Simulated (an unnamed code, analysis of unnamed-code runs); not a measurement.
# A hop of O in TaAlO4 (C2/m), charge 0, part 3 of 4

How high is the barrier when O changes place in TaAlO4 (C2/m)? The case: V_O hop (2.5 Å), charge 0, in a cell of 48 host atoms with 1 O taken out.

unnamed code; plane-wave PAW DFT, LDA; nudged elastic band between two relaxed defect structures.

So far: Set-up; Relaxation of the start point, charge 0; Relaxation of the end point, charge 0.

### Step 4. Nudged elastic band, charge 0

5 movable images are laid between the ends on a pair-potential path, which keeps atoms from colliding in the first guess. Each image feels the true force across the path and a spring force along it. The highest image is set to climb to the top of the path.

This step: plane-wave PAW DFT, LDA; nudged elastic band between two relaxed defect structures.

q0.neb/input.yaml reads:

```yaml
crystal:
  lattice:
    - [-1.95138911, 3.74990733, 6.0985647]
    - [10.10038375, 0.0, 6.1005977]
    - [12.05177286, 3.74990733, 0.00203299]
  atoms:
    - { symbol: Ta, position: [0.06250872, 0.16885251, 0.43606745] }
    - { symbol: Ta, position: [0.06329682, 0.16801305, 0.9359017] }
    - { symbol: Ta, position: [0.5621474, 0.67113447, 0.43704327] }
    - { symbol: Ta, position: [0.56318602, 0.6681703, 0.93674623] }
    - { symbol: Ta, position: [0.43586557, 0.33267172, 0.06208637] }
    - { symbol: Ta, position: [0.43594527, 0.33250233, 0.56330167] }
    - { symbol: Ta, position: [0.93550116, 0.83096912, 0.06376128] }
    - { symbol: Ta, position: [0.9371094, 0.83142034, 0.56334213] }
    - { symbol: Al, position: [0.30980965, 0.51102649, 0.18989495] }
    - { symbol: Al, position: [0.30957733, 0.51042847, 0.68963536] }
    - { symbol: Al, position: [0.80976191, 0.01161909, 0.18942776] }
    - { symbol: Al, position: [0.80937218, 0.01147053, 0.68945918] }
    - { symbol: Al, position: [0.18537987, 0.99365979, 0.30467439] }
    - { symbol: Al, position: [0.18949562, 0.98876068, 0.80978071] }
    - { symbol: Al, position: [0.68787584, 0.48931749, 0.31137753] }
    - { symbol: Al, position: [0.69444331, 0.48458082, 0.81373825] }
    - { symbol: O, position: [0.2795333, 0.92535424, 0.21817906] }
    - { symbol: O, position: [0.28045741, 0.92178913, 0.71880597] }
    - { symbol: O, position: [0.78067394, 0.42270688, 0.21858577] }
    - { symbol: O, position: [0.78102622, 0.42382357, 0.71967114] }
    - { symbol: O, position: [0.21737721, 0.57753007, 0.28149682] }
    - { symbol: O, position: [0.22198807, 0.58143869, 0.77720444] }
    - { symbol: O, position: [0.71995472, 0.08015394, 0.27923775] }
    - { symbol: O, position: [0.71778864, 0.07719847, 0.78185465] }
    - { symbol: O, position: [0.40450461, 0.46234005, 0.09588101] }
    - { symbol: O, position: [0.40321757, 0.46383003, 0.59597142] }
    - { symbol: O, position: [0.90403711, 0.96348125, 0.09518323] }
    - { symbol: O, position: [0.90338612, 0.96344654, 0.59478027] }
    - { symbol: O, position: [0.09760986, 0.03563304, 0.40507638] }
    - { symbol: O, position: [0.0953004, 0.03687695, 0.90401253] }
    - { symbol: O, position: [0.59178923, 0.53487548, 0.407422] }
    - { symbol: O, position: [0.5941282, 0.53914213, 0.9015659] }
    - { symbol: O, position: [0.30443298, 0.16886091, 0.18888167] }
    - { symbol: O, position: [0.30688578, 0.16622194, 0.69240416] }
    - { symbol: O, position: [0.80573423, 0.66640088, 0.19350909] }
    - { symbol: O, position: [0.81028486, 0.66299919, 0.69470738] }
    - { symbol: O, position: [0.19192369, 0.33390832, 0.30733867] }
    - { symbol: O, position: [0.19196576, 0.33387422, 0.80721693] }
    - { symbol: O, position: [0.69200522, 0.83610664, 0.30719175] }
    - { symbol: O, position: [0.6919219, 0.83390962, 0.80735575] }
    - { symbol: O, position: [0.06303974, 0.79745307, 0.43959233] }
    - { symbol: O, position: [0.05964352, 0.7971494, 0.93962128] }
    - { symbol: O, position: [0.55975267, 0.29730504, 0.43951485] }
    - { symbol: O, position: [0.55959148, 0.30086434, 0.93616978] }
    - { symbol: O, position: [0.43868056, 0.70244495, 0.06066092] }
    - { symbol: O, position: [0.9379665, 0.20222103, 0.06118143] }
    - { symbol: O, position: [0.93860619, 0.20254015, 0.56056999] }
basis:
  ecutwfc: 420
  xc_grid: 2
hamiltonian:
  xc: lda
kpoints:
  mp_grid: { grid: [1, 1, 1] }
scf:
  occupations: { method: fixed }
  max_iter: 80
output:
  forces: true
neb:
  images: 5
  f_tol: 0.05
  climbing: true
  initial_path: idpp
  max_iterations: 45
  order_check: false
  final_atoms:
    - { symbol: Ta, position: [0.06394931, 0.16734516, 0.4364765] }
    - { symbol: Ta, position: [0.04575759, 0.17983599, 0.92784803] }
    - { symbol: Ta, position: [0.57255409, 0.65305564, 0.45463223] }
[... 6 atom lines left out ...]
    - { symbol: Al, position: [0.30705649, 0.50628966, 0.69327196] }
[... 2 atom lines left out ...]
    - { symbol: Al, position: [0.19219113, 0.98615765, 0.30816925] }
[... 2 atom lines left out ...]
    - { symbol: Al, position: [0.68973934, 0.48818139, 0.81062987] }
    - { symbol: O, position: [0.28437348, 0.92193675, 0.215996] }
[... 2 atom lines left out ...]
    - { symbol: O, position: [0.44632191, 0.69436006, 0.56477205] }
[... 5 atom lines left out ...]
    - { symbol: O, position: [0.41126837, 0.45213754, 0.6068333] }
[... 5 atom lines left out ...]
    - { symbol: O, position: [0.59528767, 0.53530454, 0.90512832] }
[... 3 atom lines left out ...]
    - { symbol: O, position: [0.80736335, 0.66563717, 0.69301949] }
[... 2 atom lines left out ...]
    - { symbol: O, position: [0.70746663, 0.81198614, 0.33148952] }
[... 4 atom lines left out ...]
    - { symbol: O, position: [0.55634701, 0.2910051, 0.94401907] }
[... 1 atom line left out ...]
    - { symbol: O, position: [0.93561053, 0.20507047, 0.05405724] }
    - { symbol: O, position: [0.93911818, 0.20074324, 0.56130847] }
```

On the command line:

```console
dft run input.yaml --threads 4 --pin off --max-ram 7536MiB --backend cpu --events-out ev --progress --plain --runs-dir out
```

Numbers of over 12 decimals in the logs are rounded to 6 here.

Output:

```text
[...]
Warning: neb: disabling space-group detection — the band's intermediate images generally break the endpoint symmetry, so no spatial operation reduces the k-mesh or symmetrises the density, except that a semilocal band can use its path's symmetry ahead of [...]
[...]
parallel-image band execution: 4 concurrent image workers
NEB image 0
Crystal: 47 atoms, lattice volume = 551.255 Å³
Basis set: ecut = 420 eV, 10815 PW (Γ), exchange–correlation on 100×160×180 points (8 copies of the dense FFT grid, shifted against one another)
Bands: 204, of which v1, the nominal top of the filled ones, is band 157 counted from 1 (156 counted from 0)
Symmetry: 1 space group operations
k-points: 1
[...]
SCF iter   1: F=—  HF=-98839.085438 eV  |F-HF|=—  |Δ(HF+E_count)|=         —  Δρ=2.07e-2  dr2=2.60e0  ethr=1.77e-3  ⟨swp⟩=6.0  Hψ=747  notcnv=0  defer=44
[...]
SCF iter  11: F=-98838.438881 eV  HF=-98838.438881 eV  |F-HF|=2.92e-9  |Δ(HF+E_count)|=   4.22e-9  Δρ=1.90e-6  dr2=2.23e-8  ethr=3.18e-11  ⟨swp⟩=4.0  Hψ=581  notcnv=0
SCF 1 converged in 11 iterations: F = -98838.438881 eV  dr2 = 2.23e-8
[...]
NSCF: frozen V_eff on 1 k-points
NEB image 6
SCF iter   1: F=—  HF=-98838.974848 eV  |F-HF|=—  |Δ(HF+E_count)|=         —  Δρ=2.08e-2  dr2=2.49e0  ethr=1.77e-3  ⟨swp⟩=6.0  Hψ=745  notcnv=0  defer=42
[...]
SCF iter  11: F=-98838.374795 eV  HF=-98838.374795 eV  |F-HF|=6.11e-9  |Δ(HF+E_count)|=   6.06e-8  Δρ=2.00e-6  dr2=2.71e-8  ethr=3.18e-11  ⟨swp⟩=4.0  Hψ=586  notcnv=0
SCF 2 converged in 11 iterations: F = -98838.374795 eV  dr2 = 2.71e-8
[...]
NEB end point (image 0): max|allowed force component| = 1.157e-2 eV/Å (the criterion of neb.relax_end_points is 1.000e-2)
NEB end point (image 6): max|allowed force component| = 1.961e-2 eV/Å (the criterion of neb.relax_end_points is 1.000e-2)
NEB image 1
SCF iter   1: F=—  HF=-98838.283011 eV  |F-HF|=—  |Δ(HF+E_count)|=         —  Δρ=2.13e-2  dr2=3.20e0  ethr=1.77e-3  ⟨swp⟩=6.0  Hψ=750  notcnv=0  defer=45
[...]
SCF iter  11: F=-98837.457740 eV  HF=-98837.457740 eV  |F-HF|=1.42e-8  |Δ(HF+E_count)|=   1.09e-7  Δρ=2.84e-6  dr2=4.96e-8  ethr=3.18e-11  ⟨swp⟩=4.0  Hψ=605  notcnv=0
SCF 3 converged in 11 iterations: F = -98837.457740 eV  dr2 = 4.96e-8
NEB image 2
SCF iter   1: F=—  HF=-98836.828960 eV  |F-HF|=—  |Δ(HF+E_count)|=         —  Δρ=2.22e-2  dr2=3.71e0  ethr=1.77e-3  ⟨swp⟩=6.0  Hψ=758  notcnv=0  defer=45
[...]
SCF iter  12: F=-98835.867453 eV  HF=-98835.867453 eV  |F-HF|=2.98e-9  |Δ(HF+E_count)|=   3.15e-8  Δρ=1.79e-6  dr2=1.98e-8  ethr=3.18e-11  ⟨swp⟩=3.0  Hψ=641  notcnv=0
SCF 4 converged in 12 iterations: F = -98835.867453 eV  dr2 = 1.98e-8
NEB image 3
SCF iter   1: F=—  HF=-98836.159467 eV  |F-HF|=—  |Δ(HF+E_count)|=         —  Δρ=2.36e-2  dr2=4.52e0  ethr=1.77e-3  ⟨swp⟩=6.0  Hψ=760  notcnv=0  defer=45
[...]
SCF iter  12: F=-98835.078050 eV  HF=-98835.078050 eV  |F-HF|=3.19e-8  |Δ(HF+E_count)|=   4.79e-8  Δρ=3.23e-6  dr2=6.18e-8  ethr=3.18e-11  ⟨swp⟩=4.0  Hψ=597  notcnv=0
SCF 5 converged in 12 iterations: F = -98835.078050 eV  dr2 = 6.18e-8
NEB image 4
SCF iter   1: F=—  HF=-98836.923579 eV  |F-HF|=—  |Δ(HF+E_count)|=         —  Δρ=2.25e-2  dr2=4.12e0  ethr=1.77e-3  ⟨swp⟩=6.0  Hψ=766  notcnv=0  defer=44
[...]
SCF iter  11: F=-98835.881770 eV  HF=-98835.881770 eV  |F-HF|=1.87e-8  |Δ(HF+E_count)|=   1.58e-7  Δρ=3.44e-6  dr2=8.40e-8  ethr=3.18e-11  ⟨swp⟩=3.0  Hψ=739  notcnv=0
SCF 6 converged in 11 iterations: F = -98835.881770 eV  dr2 = 8.40e-8
NEB image 5
SCF iter   1: F=—  HF=-98838.242080 eV  |F-HF|=—  |Δ(HF+E_count)|=         —  Δρ=2.10e-2  dr2=2.99e0  ethr=1.77e-3  ⟨swp⟩=5.0  Hψ=651  notcnv=0  defer=44
[...]
SCF iter  11: F=-98837.479747 eV  HF=-98837.479747 eV  |F-HF|=2.49e-8  |Δ(HF+E_count)|=   1.11e-7  Δρ=3.16e-6  dr2=6.40e-8  ethr=3.18e-11  ⟨swp⟩=5.0  Hψ=636  notcnv=0
SCF 7 converged in 11 iterations: F = -98837.479747 eV  dr2 = 6.40e-8
NEB iter   1: max|band force component| = 3.405e0 eV/Å  barrier→ = 3.3608 eV  barrier← = 3.2967 eV  Δτ_max = 0.1670 Å  (79 SCF iters)
NEB image 1
[...]
SCF iter   9: F=-98837.891400 eV  HF=-98837.891400 eV  |F-HF|=9.08e-9  |Δ(HF+E_count)|=   2.89e-8  Δρ=2.45e-6  dr2=3.72e-8  ethr=3.18e-11  ⟨swp⟩=3.0  Hψ=715  notcnv=0
SCF 8 converged in 9 iterations: F = -98837.891400 eV  dr2 = 3.72e-8
NEB image 2
[...]
SCF iter  10: F=-98836.401507 eV  HF=-98836.401507 eV  |F-HF|=2.37e-9  |Δ(HF+E_count)|=   1.59e-8  Δρ=1.93e-6  dr2=2.34e-8  ethr=3.18e-11  ⟨swp⟩=4.0  Hψ=588  notcnv=0
SCF 9 converged in 10 iterations: F = -98836.401507 eV  dr2 = 2.34e-8
NEB image 3
[...]
SCF iter  10: F=-98835.691863 eV  HF=-98835.691863 eV  |F-HF|=9.59e-9  |Δ(HF+E_count)|=   2.26e-8  Δρ=1.95e-6  dr2=2.95e-8  ethr=3.18e-11  ⟨swp⟩=4.0  Hψ=608  notcnv=0
SCF 10 converged in 10 iterations: F = -98835.691863 eV  dr2 = 2.95e-8
NEB image 4
[...]
SCF iter  10: F=-98836.564296 eV  HF=-98836.564296 eV  |F-HF|=1.03e-8  |Δ(HF+E_count)|=   2.82e-9  Δρ=2.41e-6  dr2=3.20e-8  ethr=3.18e-11  ⟨swp⟩=4.0  Hψ=593  notcnv=0
SCF 11 converged in 10 iterations: F = -98836.564296 eV  dr2 = 3.20e-8
NEB image 5
[...]
SCF iter   9: F=-98837.887478 eV  HF=-98837.887478 eV  |F-HF|=1.76e-8  |Δ(HF+E_count)|=   2.62e-8  Δρ=3.39e-6  dr2=6.17e-8  ethr=3.18e-11  ⟨swp⟩=4.0  Hψ=636  notcnv=0
SCF 12 converged in 9 iterations: F = -98837.887478 eV  dr2 = 6.17e-8
NEB iter   2: max|band force component| = 1.091e0 eV/Å  barrier→ = 2.7470 eV  barrier← = 2.6829 eV  Δτ_max = 0.1821 Å  (48 SCF iters)
NEB image 1
[...]
SCF iter   9: F=-98838.160457 eV  HF=-98838.160457 eV  |F-HF|=6.26e-10  |Δ(HF+E_count)|=   5.90e-8  Δρ=3.24e-6  dr2=6.95e-8  ethr=3.18e-11  ⟨swp⟩=3.0  Hψ=779  notcnv=0
SCF 13 converged in 9 iterations: F = -98838.160457 eV  dr2 = 6.95e-8
NEB image 2
[...]
SCF iter   9: F=-98836.787640 eV  HF=-98836.787640 eV  |F-HF|=1.36e-8  |Δ(HF+E_count)|=   5.31e-8  Δρ=3.52e-6  dr2=7.41e-8  ethr=3.18e-11  ⟨swp⟩=3.0  Hψ=745  notcnv=0
SCF 14 converged in 9 iterations: F = -98836.787640 eV  dr2 = 7.41e-8
NEB image 3
[...]
SCF iter  10: F=-98835.942959 eV  HF=-98835.942959 eV  |F-HF|=2.41e-8  |Δ(HF+E_count)|=   3.86e-8  Δρ=3.09e-6  dr2=5.71e-8  ethr=3.18e-11  ⟨swp⟩=4.0  Hψ=617  notcnv=0
SCF 15 converged in 10 iterations: F = -98835.942959 eV  dr2 = 5.71e-8
NEB image 4
[...]
NEB iter   9: max|band force component| = 2.077e-1 eV/Å  barrier→ = 2.2602 eV  barrier← = 2.1961 eV  CI = image 3  Δτ_max = 0.0286 Å  (37 SCF iters)
NEB iter  10: max|band force component| = 1.774e-1 eV/Å  barrier→ = 2.2484 eV  barrier← = 2.1843 eV  CI = image 3  Δτ_max = 0.0284 Å  (36 SCF iters)
NEB iter  11: max|band force component| = 1.410e-1 eV/Å  barrier→ = 2.2388 eV  barrier← = 2.1747 eV  CI = image 3  Δτ_max = 0.0380 Å  (35 SCF iters)
NEB iter  12: max|band force component| = 8.569e-2 eV/Å  barrier→ = 2.2315 eV  barrier← = 2.1674 eV  CI = image 3  Δτ_max = 0.0251 Å  (35 SCF iters)
NEB iter  13: max|band force component| = 1.174e-1 eV/Å  barrier→ = 2.2293 eV  barrier← = 2.1652 eV  CI = image 3  Δτ_max = 0.0126 Å  (33 SCF iters)
NEB image 1
[...]
SCF iter   6: F=-98838.129301 eV  HF=-98838.129301 eV  |F-HF|=2.47e-10  |Δ(HF+E_count)|=   5.67e-8  Δρ=1.83e-6  dr2=2.11e-8  ethr=3.18e-11  ⟨swp⟩=3.0  Hψ=739  notcnv=0
SCF 68 converged in 6 iterations: F = -98838.129301 eV  dr2 = 2.11e-8
NEB image 2
[...]
SCF iter   6: F=-98837.034014 eV  HF=-98837.034014 eV  |F-HF|=3.22e-9  |Δ(HF+E_count)|=   1.44e-7  Δρ=2.76e-6  dr2=4.67e-8  ethr=3.18e-11  ⟨swp⟩=3.0  Hψ=779  notcnv=0
SCF 69 converged in 6 iterations: F = -98837.034014 eV  dr2 = 4.67e-8
NEB image 3
[...]
SCF iter   6: F=-98836.210581 eV  HF=-98836.210581 eV  |F-HF|=7.49e-9  |Δ(HF+E_count)|=   1.45e-7  Δρ=3.39e-6  dr2=6.75e-8  ethr=3.18e-11  ⟨swp⟩=3.0  Hψ=797  notcnv=0
SCF 70 converged in 6 iterations: F = -98836.210581 eV  dr2 = 6.75e-8
NEB image 4
[...]
SCF iter   6: F=-98837.024578 eV  HF=-98837.024578 eV  |F-HF|=8.95e-9  |Δ(HF+E_count)|=   1.45e-7  Δρ=3.06e-6  dr2=5.64e-8  ethr=3.18e-11  ⟨swp⟩=3.0  Hψ=794  notcnv=0
SCF 71 converged in 6 iterations: F = -98837.024578 eV  dr2 = 5.64e-8
NEB image 5
[...]
SCF iter   6: F=-98838.069298 eV  HF=-98838.069298 eV  |F-HF|=1.69e-9  |Δ(HF+E_count)|=   5.83e-8  Δρ=1.55e-6  dr2=1.60e-8  ethr=3.18e-11  ⟨swp⟩=3.0  Hψ=754  notcnv=0
SCF 72 converged in 6 iterations: F = -98838.069298 eV  dr2 = 1.60e-8
NEB image 1
[...]
NEB image 2
[...]
NEB image 4
[...]
NEB image 5
[...]
NEB image 3
[...]
the band table was solved once a step of the walk had ended and its energy, with any forces and stress, was formed, with the checks that follow a solve (1000 applications of the Hamiltonian). They found nothing against the state; [...]
NEB iter  14: max|band force component| = 4.678e-2 eV/Å  barrier→ = 2.2283 eV  barrier← = 2.1642 eV  CI = image 3  Δτ_max = 0.0000 Å  (30 SCF iters)
SCF converged after 6 iterations
Free energy (F): -98836.210581 eV
[...]
Internal energy: -98836.210581 eV  (E = F + TS)
E sigma→0 (E₀):  -98836.210581 eV
Fermi energy:    9.612088 eV
[...]
--- Forces (eV/Å), atoms counted from 1 ---
  atom   1  Ta    -0.00477006    -0.00361738     0.00104535
  atom   2  Ta     0.00702413    -0.00623074     0.01108839
  atom   3  Ta    -0.00280513    -0.00537360     0.01691566
  [... 6 atoms left out ...]
  atom  10  Al    -0.00274068     0.00617550     0.00648347
  [... 5 atoms left out ...]
  atom  16  Al    -0.04677653     0.00984139    -0.00734105
  atom  17  O     -0.00301072     0.00912556    -0.00079629
  [... 2 atoms left out ...]
  atom  20  O      0.00582534     0.01033013    -0.00442843
  [... 5 atoms left out ...]
  atom  26  O     -0.01519386    -0.00366279    -0.00862003
  [... 9 atoms left out ...]
  atom  36  O     -0.00621714    -0.01686724    -0.00152354
  [... 2 atoms left out ...]
  atom  39  O      0.01315289     0.00284113     0.00137598
  [... 4 atoms left out ...]
  atom  44  O     -0.00060146     0.00370576     0.00250212
  [... 1 atom left out ...]
  atom  46  O      0.00683978    -0.00471441     0.01912087
  [... 1 atom left out ...]
  max |Σ_I F_I| component: 7.89e-5 eV/Å
--- Band table (eV) ---
[...]
this run last wrote the band of iteration 14 to <dir>
--- NEB band (7 images, 14 band iterations, 584 SCF iterations) ---
  forward barrier  = 2.228300 eV
  backward barrier = 2.164213 eV
  climbing image's point = of an order that was not read
  energies are F+E_penalty+E_count in eV, relative to image 0
  image     s (Å)  Δ vs image 0  max|band force component| (eV/Å)
      0    0.0000      0.000000                                 —
      1    0.6469      0.309580                          1.427e-2
      2    1.2939      1.404867                          2.858e-2
  *   3    1.9410      2.228300                          4.678e-2
      4    2.6078      1.414302                          4.026e-2
      5    3.2747      0.369583                          2.072e-2
      6    3.9414      0.064086                                 —
  climbing-image geometry (image 3):
  cell:  # Å, volume = 551.2550 Å³
    - [-1.95138911, 3.74990733, 6.0985647]
    - [10.10038375, 0.0, 6.1005977]
    - [12.05177286, 3.74990733, 0.00203299]
  atoms:
    - { symbol: Ta, position: [0.055107, 0.181452, 0.424559] }
    - { symbol: Ta, position: [0.061685, 0.155421, 0.941391] }
    - { symbol: Ta, position: [0.563262, 0.661697, 0.450923] }
    - { symbol: Ta, position: [0.553961, 0.677671, 0.930880] }
    - { symbol: Ta, position: [0.444482, 0.320306, 0.071841] }
    - { symbol: Ta, position: [0.426698, 0.344035, 0.551142] }
    - { symbol: Ta, position: [0.923444, 0.839155, 0.052139] }
    - { symbol: Ta, position: [0.961281, 0.830483, 0.565321] }
    - { symbol: Al, position: [0.300668, 0.522557, 0.177163] }
    - { symbol: Al, position: [0.319683, 0.474682, 0.719722] }
    - { symbol: Al, position: [0.808292, -0.005045, 0.200909] }
    - { symbol: Al, position: [0.799241, 0.021451, 0.676952] }
    - { symbol: Al, position: [0.194498, 0.985929, 0.306067] }
    - { symbol: Al, position: [0.176157, 1.003362, 0.794507] }
    - { symbol: Al, position: [0.676325, 0.499348, 0.304731] }
    - { symbol: Al, position: [0.759935, 0.470226, 0.858929] }
    - { symbol: O, position: [0.291516, 0.923522, 0.203594] }
    - { symbol: O, position: [0.273521, 0.933865, 0.707014] }
    - { symbol: O, position: [0.773994, 0.436636, 0.208328] }
    - { symbol: O, position: [0.635906, 0.526466, 0.689602] }
    - { symbol: O, position: [0.203915, 0.586432, 0.270166] }
    - { symbol: O, position: [0.248246, 0.580399, 0.777106] }
    - { symbol: O, position: [0.727808, 0.063028, 0.295738] }
    - { symbol: O, position: [0.703460, 0.079694, 0.773270] }
    - { symbol: O, position: [0.398644, 0.472008, 0.086022] }
    - { symbol: O, position: [0.402292, 0.458248, 0.602133] }
    - { symbol: O, position: [0.897185, 0.966953, 0.089938] }
    - { symbol: O, position: [0.901127, 0.979842, 0.578984] }
    - { symbol: O, position: [0.105053, 0.038679, 0.401468] }
    - { symbol: O, position: [0.065569, 0.058849, 0.877758] }
    - { symbol: O, position: [0.574005, 0.543168, 0.397959] }
    - { symbol: O, position: [0.609893, 0.517930, 0.924977] }
    - { symbol: O, position: [0.299406, 0.171067, 0.186141] }
    - { symbol: O, position: [0.293297, 0.180253, 0.678216] }
    - { symbol: O, position: [0.791976, 0.677755, 0.183737] }
    - { symbol: O, position: [0.866210, 0.641499, 0.742439] }
    - { symbol: O, position: [0.184096, 0.345755, 0.293928] }
    - { symbol: O, position: [0.155971, 0.354397, 0.787047] }
    - { symbol: O, position: [0.723118, 0.792876, 0.348943] }
    - { symbol: O, position: [0.683685, 0.841270, 0.794780] }
    - { symbol: O, position: [0.080125, 0.789254, 0.446398] }
    - { symbol: O, position: [0.049470, 0.806205, 0.927893] }
    - { symbol: O, position: [0.549956, 0.307431, 0.427625] }
    - { symbol: O, position: [0.545856, 0.247883, 0.979410] }
    - { symbol: O, position: [0.427507, 0.715755, 0.048178] }
    - { symbol: O, position: [0.947162, 0.185221, 0.072280] }
    - { symbol: O, position: [0.929027, 0.213276, 0.549345] }
```

Wall time 4.2 min (4 threads of Arm Neoverse V2, shared host); peak memory 1.9 GiB.

Reading the cycles: dr2 is the Hartree energy of the density residual (eV), the measure of convergence; HF is the Harris–Foulkes estimate of the energy, which meets the free energy F at convergence.

Images along the path:

```
image  path (Å)  energy (eV)      O20: x, y, z (Å)
    0     0.000       0.0000  11.430, 5.627, 7.350
    1     0.647       0.3096  11.624, 5.595, 7.297
    2     1.294       1.4049  11.961, 5.381, 7.199
    3     1.941       2.2283  12.388, 4.971, 7.091
    4     2.608       1.4143  12.713, 4.481, 7.010
    5     3.275       0.3696  12.898, 4.027, 6.986
    6     3.941       0.0641  12.949, 3.792, 6.959
```

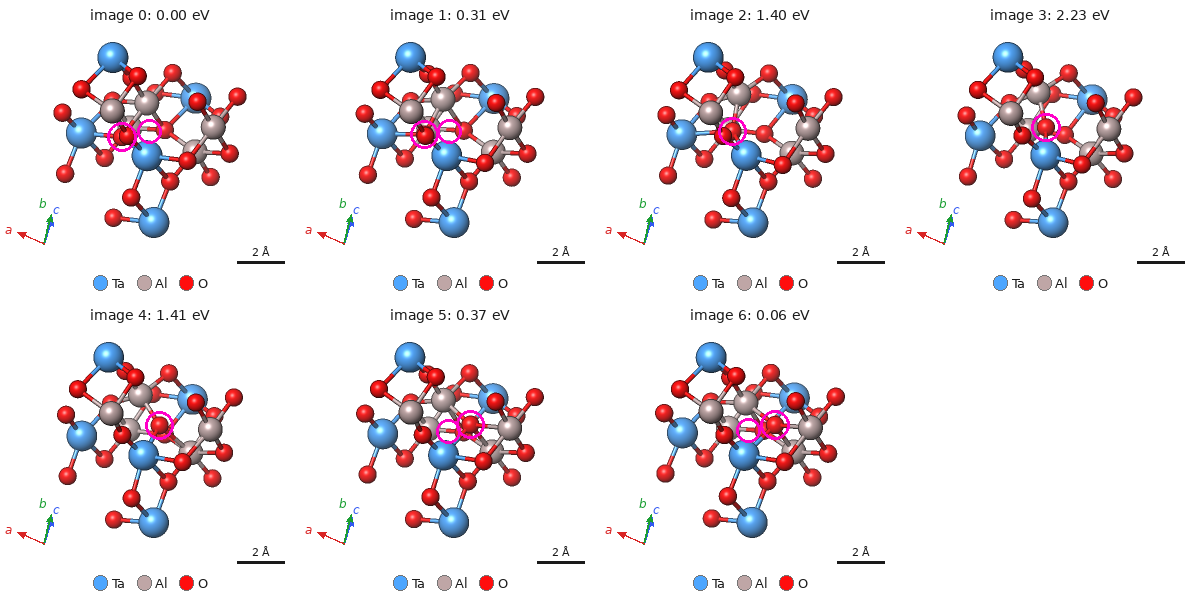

Images along the path; O20 is ringed. A ring with no atom in it marks the middle of the ideal hop.

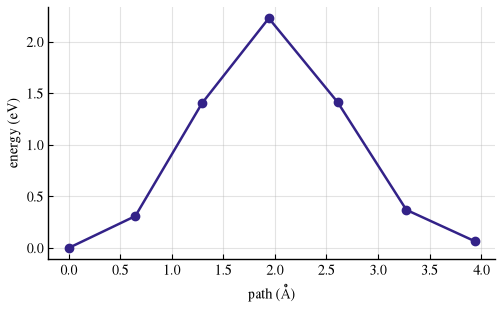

Energy along the path.

This step gave:

- free energy: -98836.2106 eV
- barrier forward: 2.228 eV
- barrier backward: 2.164 eV
- end less start: 0.06409 eV
- hop length: 2.415 Å

Track of the atom that was set to move:

```
image  x (Å)  y (Å)  z (Å)  nearest neighbour  distance (Å)
    0  11.43  5.627   7.35                 Al         1.923
    1  11.62  5.595  7.297                 Al         1.841
    2  11.96  5.381  7.199                 Al         1.747
    3  12.39  4.971  7.091                 Al         1.702
    4  12.71  4.481   7.01                 Al         1.748
    5   12.9  4.027  6.986                 Al         1.853
    6  12.95  3.792  6.959                 Al         1.893
```

The band met its tolerance of 0.05 eV/Å after 14 iterations, with image 3 on top (the start counts as 0). O20, which moves farthest between the ends, has 1 Al at 1.92 Å and 2 Ta at 1.95 Å nearest at the start and 1 Al at 1.70 Å and 1 Ta at 1.84 Å at the top.

(Continued in part 4 of 4.)

[Logs are printed without paths, hosts, clocks, repeated set-up lines and the standing remarks that a program may print on its own settings, such as how far it seeks lower states.]

[Hosts, paths, dates, database ids (printed as entryN), source tags and the programs' standing remarks are cut or masked in the printed files.]
